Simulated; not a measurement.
# Thermal expansion of GaP

GaP in the cubic space group F4̄3m; a = 5.391 Å. Computed with LDA phonons from the program in the quasi-harmonic approximation.

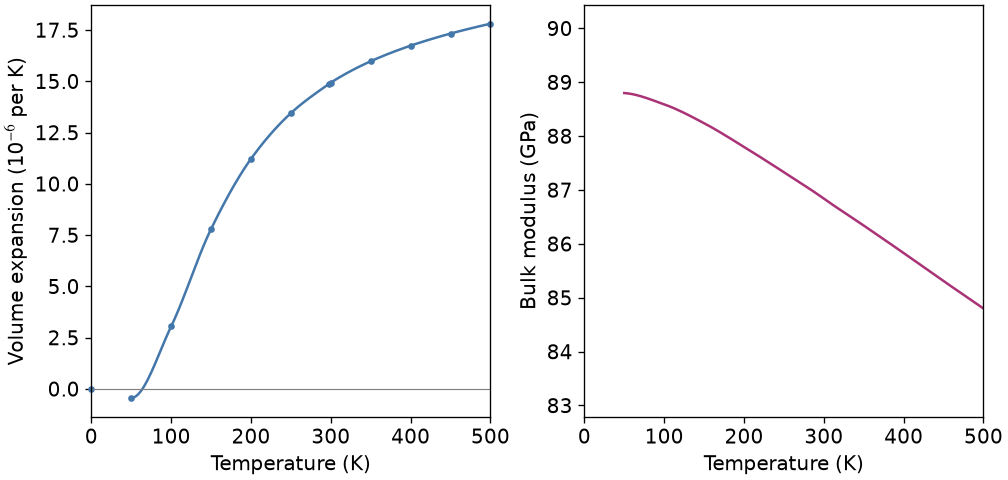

At 300 K the volume grows by 14.9 × 10⁻⁶ per kelvin, which is 5.0 × 10⁻⁶ for a length. Below about 60 K the coefficient is negative: there the crystal contracts as it warms. The bulk modulus falls from 89 GPa near 0 K to 85 GPa at 500 K. These are quasi-harmonic values: phonons at several volumes, no other anharmonic effects.

The run (DFPT phonons and thermal expansion, LDA, GaP, 2 atoms, k-mesh 8×8×8, cutoff 487.2 eV, q-mesh 4×4×4) took 7.1 min on 4 threads of Arm Neoverse V1, shared host.
